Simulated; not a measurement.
# MnAlGe: one map for each spin

MnAlGe, tetragonal, space group P4/nmm (No. 129); a = 3.914 Å and c = 5.933 Å. Its bands are unfolded onto a lattice whose cell is two times smaller. The run ends with a net moment of 4.6 μB a cell. Computed with r²SCAN (a plane-wave cutoff of 500 eV and 10 × 10 × 6 k-points). Zero is the Fermi level.

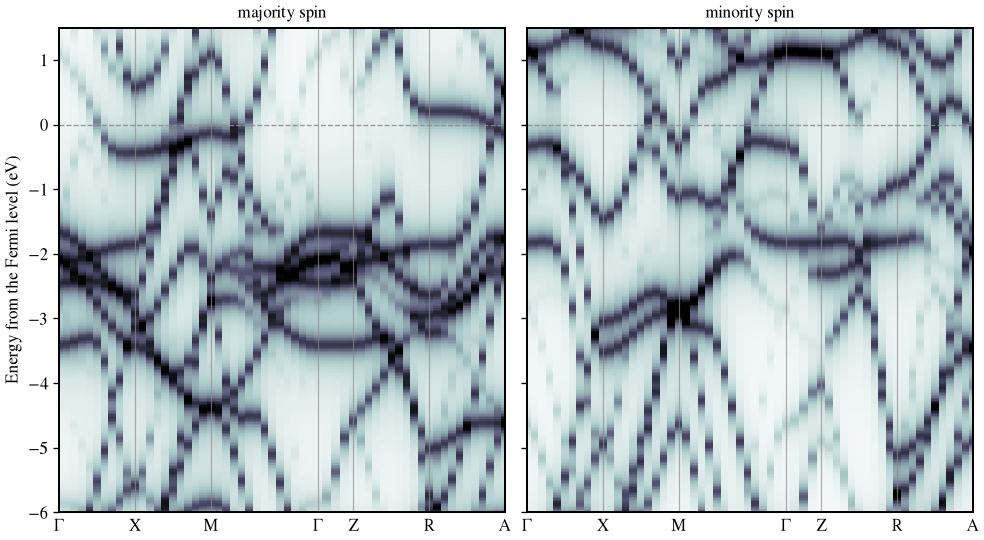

Both spins have states at or near the Fermi level along this path. The state was reached from one start with parallel moments; other magnetic orders weren't compared here. r²SCAN tends to exaggerate moments in metals, and gives one to some in which none is measured. For this picture levels are drawn 200 meV wide (full width at half height); dark means much weight. Spin–orbit coupling is left out.

Run time: 2.8 min on 2 threads of Arm Neoverse V1, shared host (SCF, states at listed k-points, bands and DOS, r2SCAN, spin-polarised, MnAlGe, 6 atoms, k-mesh 10×10×6, cutoff 500 eV, dense mesh 12×12×8).
